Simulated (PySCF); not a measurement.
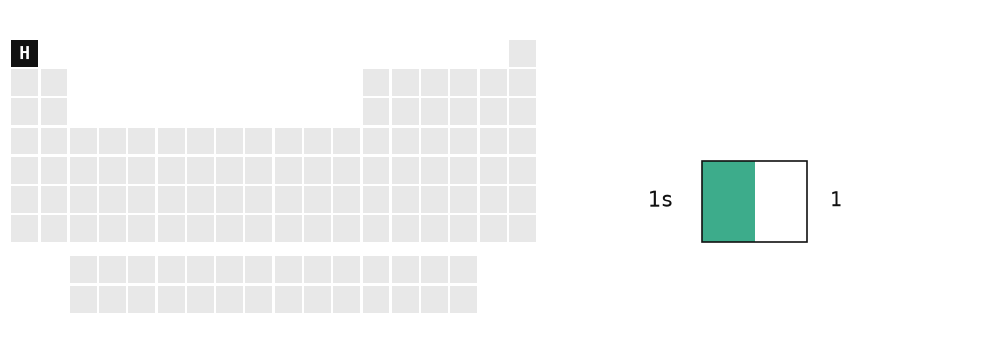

Left, the place of hydrogen in the periodic table; right, the outer shells of the nominal configuration: a box for each of the 2l + 1 orbitals, shaded by the share of the shell that is filled, with the electron count at the right.

Atomic calculation, with input and output: H

- system: H, configuration 1s1, multiplicity 2.
- method: unrestricted PW91, dyall-acv3z, non-relativistic, point nucleus (PySCF)

The input:
```python
from pyscf import gto, scf, dft, mp, cc
import basis_set_exchange as bse
mol = gto.M(atom="H 0 0 0", charge=0, spin=1, symmetry="D2h",
            basis=gto.basis.parse(bse.get_basis("dyall-acv3z", elements=["H"], fmt="nwchem")))
mf = dft.UKS(mol, xc="PW91,PW91")
mf.irrep_nelec = {'Ag': (1, 0)}
mf.kernel()
```

The script is an equivalent of what the driver set up; the driver started from orbitals of its own, so the log can be shorter than this script's would be, and it computed the properties (radii, ⟨L²⟩, response) afterwards. It held the occupations shell by shell, which the script's counts by irreducible representation don't always enforce.

Hardware: 1 CPU thread, shared host.

Output (extracts):
```
damping factor = 0
level_shift factor = 0
DIIS = <class 'pyscf.scf.diis.CDIIS'>
diis_start_cycle = 1
diis_space = 10
diis_damp = 0
SCF conv_tol = 1e-09
SCF conv_tol_grad = None
number electrons alpha = 1  beta = 0
XC functionals = PW91,PW91
    J. P. Perdew. In P. Ziesche and H. Eschrig, editors, Proceedings of the 75. WE-Heraeus-Seminar and 21st Annual International Symposium on Electronic Structure of Solids, 11. Berlin, 1991. Akademie Verlag.
    J. P. Perdew, J. A. Chevary, S. H. Vosko, K. A. Jackson, M. R. Pederson, D. J. Singh, and C. Fiolhais.,  Phys. Rev. B 46, 6671 (1992)
    J. P. Perdew, J. A. Chevary, S. H. Vosko, K. A. Jackson, M. R. Pederson, D. J. Singh, and C. Fiolhais.,  Phys. Rev. B 48, 4978 (1993)
    J. P. Perdew. In P. Ziesche and H. Eschrig, editors, Proceedings of the 75. WE-Heraeus-Seminar and 21st Annual International Symposium on Electronic Structure of Solids, 11. Berlin, 1991. Akademie Verlag.
    J. P. Perdew, J. A. Chevary, S. H. Vosko, K. A. Jackson, M. R. Pederson, D. J. Singh, and C. Fiolhais.,  Phys. Rev. B 46, 6671 (1992)
    J. P. Perdew, J. A. Chevary, S. H. Vosko, K. A. Jackson, M. R. Pederson, D. J. Singh, and C. Fiolhais.,  Phys. Rev. B 48, 4978 (1993)
cycle= 1 E= -0.501545337158116  delta_E= -0.000583  |g|= 0.00317  |ddm|= 0.0778
cycle= 2 E= -0.501552200836737  delta_E= -6.86e-06  |g|= 0.000322  |ddm|= 0.00856
cycle= 3 E= -0.501552409766692  delta_E= -2.09e-07  |g|= 4.93e-05  |ddm|= 0.00119
cycle= 4 E= -0.501552412705498  delta_E= -2.94e-09  |g|= 2.81e-07  |ddm|= 0.000151
cycle= 5 E= -0.501552412705511  delta_E= -1.23e-14  |g|= 3.31e-09  |ddm|= 3.6e-07
converged SCF energy = -0.501552412705511  <S^2> = 0.75  2S+1 = 2
```

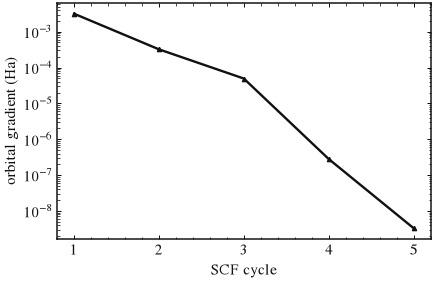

Convergence: orbital gradient against the SCF cycle. The residual falls at every step. It goes from 0.0032 to 3.3×10⁻⁹ in 5 steps.

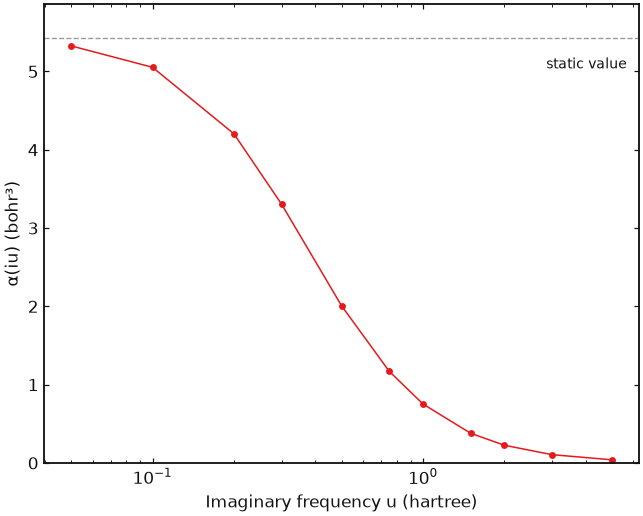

Dipole polarisability at imaginary frequency of neutral hydrogen (1s). Coupled response at the PW91 level; PySCF, dyall-acv3z, non-relativistic, unrestricted single determinants, no spin-orbit coupling. The static dipole polarisability is 5.42 bohr³ (the recommended value is 4.51); α(iu) falls to half of it near u = 0.38 hartree. The Casimir–Polder integral gives C₆ = 8.42 hartree bohr⁶ for two such species.

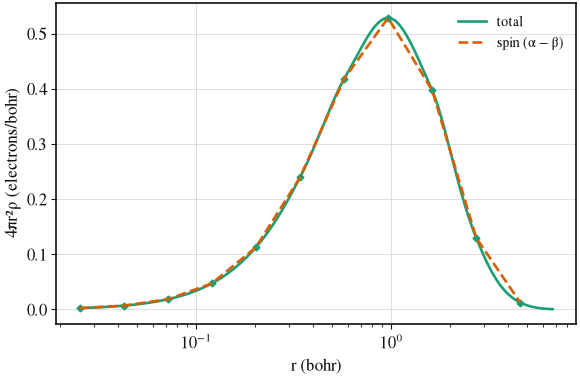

Spherically averaged radial density 4πr²ρ of the mean field and its spin part; markers are the stored points, which are sparse, and the line is a monotone interpolation between them. The largest stored value is 0.528 electrons/bohr at r = 0.97 bohr. Root-mean-square radii of the shells: 1s 1.80 bohr.

Key numbers:

| quantity | value |
| --- | --- |
| outcome | converged |
| total energy | −0.501552 hartree |
| kinetic energy | 0.496384 hartree |
| ⟨S²⟩ | 0.750 |
| static polarisability | 5.42 bohr³ |
| C₆ of the like pair | 8.42 hartree bohr⁶ |
| SCF iterations | 5 |
